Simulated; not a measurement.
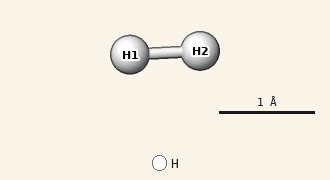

*The structure as given in the input (ball-and-stick view, seen at a tilt; atoms are numbered from 1 in the order of the input).*

# Geometry relaxation of H$_{2}$

System: H$_{2}$.
Method: RKS PBE0-D4/def2-TZVP.

Figures and captions count atoms from 1; the log counts them from 0 in places.

### Log
```
Functional definition: PBE0
  name "PBE0"
  cite "Adamo & Barone, J. Chem. Phys. 110, 6158 (1999) doi:10.1063/1.478522"
  cite "Perdew, Burke & Ernzerhof, Phys. Rev. Lett. 77, 3865 (1996) doi:10.1103/PhysRevLett.77.3865"
  parent pbe
  parameter a = 0.25
  parameter kappa = 0.804
  parameter beta = 0.06672455060314922
  exchange = (1 - a)*pbe_x(kappa = kappa, mu = beta*pi^2/3) + a*exact_x
  correlation = pbe_c(beta = beta)
88 factors; their error is unknown
mean field evaluation 1: about -31.7054 eV, gradient 5.0e0 eV
mean field evaluation 2: about -31.7880 eV, gradient 7.2e-1 eV
mean field evaluation 4: about -31.7879 eV, gradient 5.8e-2 eV
mean field evaluation 8: about -31.7879 eV, gradient 1.7e-5 eV
mean field -31.78786920 eV, -1.1681826463 hartree, gradient 1.7e-5 eV, S^2 0.000000; 0 other end points of the search recorded, 0 dependent functions left out
the calculation of the forces begins
reference -31.78788510 eV, -1.1681832309 hartree; 1, 1 occupied and 11, 11 virtual orbitals, 88 factors
relax step   1: F+E_penalty+E_count = -31.78947823 eV  Δ(F+E_penalty+E_count) = +0.000e0 eV  max|allowed force component| = 1.900e-1 eV/Å  Δτ_max = 0.0000 Å  (15 SCF iters, accepted)
these checks for a lower state are left out or cut short: starts, cluster_reference, orbital_swaps, neighbouring_geometries, increment
88 factors; their error is unknown
mean field evaluation 16: about -31.7887 eV, gradient 8.2e-6 eV
mean field -31.78865261 eV, -1.1682114363 hartree, gradient 8.2e-6 eV, S^2 0.000000; 0 other end points of the search recorded, 0 dependent functions left out
the calculation of the forces begins
reference -31.78866847 eV, -1.1682120193 hartree; 1, 1 occupied and 11, 11 virtual orbitals, 88 factors
relax step   2: F+E_penalty+E_count = -31.79025918 eV  Δ(F+E_penalty+E_count) = -7.809e-4 eV  max|allowed force component| = 2.403e-3 eV/Å  Δτ_max = 0.0033 Å  (18 SCF iters, accepted)
88 factors; their error is unknown
mean field -31.78865261 eV, -1.1682114363 hartree, gradient 8.1e-6 eV, S^2 0.000000; 1 other end points of the search recorded, 0 dependent functions left out
the calculation of the forces begins
reference -31.78866847 eV, -1.1682120193 hartree; 1, 1 occupied and 11, 11 virtual orbitals, 88 factors
Total energy: -31.79027504 eV, -1.1682710595 hartree
Atom 0 at     1.737023     0.667205    -1.139660 Å, force    -0.000607     0.002403     0.001622 eV/Å
Atom 1 at     1.584082     1.272588    -0.731085 Å, force     0.000607    -0.002403    -0.001622 eV/Å
Dipole moment:     0.000000     0.000000     0.000000 e Å
```

### Trajectory as extended XYZ (Å, eV, eV/Å), 2 frames, from step=1 to step=2
```
2
Properties=species:S:1:pos:R:3:forces:R:3 step=1 energy=-31.78948
H     1.7377    0.6646   -1.1415   -0.0480   0.1900   0.1283
H     1.5834    1.2752   -0.7293    0.0480  -0.1900  -0.1283
2
Properties=species:S:1:pos:R:3:forces:R:3 step=2 energy=-31.79026
H     1.7370    0.6672   -1.1397   -0.0006   0.0024   0.0016
H     1.5841    1.2726   -0.7311    0.0006  -0.0024  -0.0016
```

This output came from the following input.

### Input file
```yaml
crystal:
  periodic: [false, false, false]
  atoms:
    - {symbol: H, position_ang: [1.737693, 0.664552, -1.141451]}
    - {symbol: H, position_ang: [1.583412, 1.275241, -0.729294]}
basis:
  gaussian: {orbitals: def2-TZVP}
hamiltonian: {xc: pbe0, dispersion: d4}
relax: {f_tol: 0.005, max_steps: 200}
```

Run as:
```bash
dft run in.yaml --threads 8 --pin off --events-out ev --progress --plain --max-ram 19148MiB
```

### Key numbers

```csv
quantity,value
outcome,converged
total energy,−31.7903 eV
mean-field energy,−31.7887 eV
dispersion energy,−0.0016 eV
SCF solution under orbital rotations,stable
largest force (length of the vector) at the end,0.003 eV/Å
dipole moment,0.00 D
hardware,"8 threads of Intel Xeon @ 2.90GHz, 31 GiB of memory available, shared host"
peak memory,0.62 GiB
```

Cost: the PBE0-D4/def2-TZVP relaxation behind this (2 atoms in its input) took 0.1 s (wall time) on 8 threads of Intel Xeon Platinum 8375C. The machine was shared, and the program was a development build.
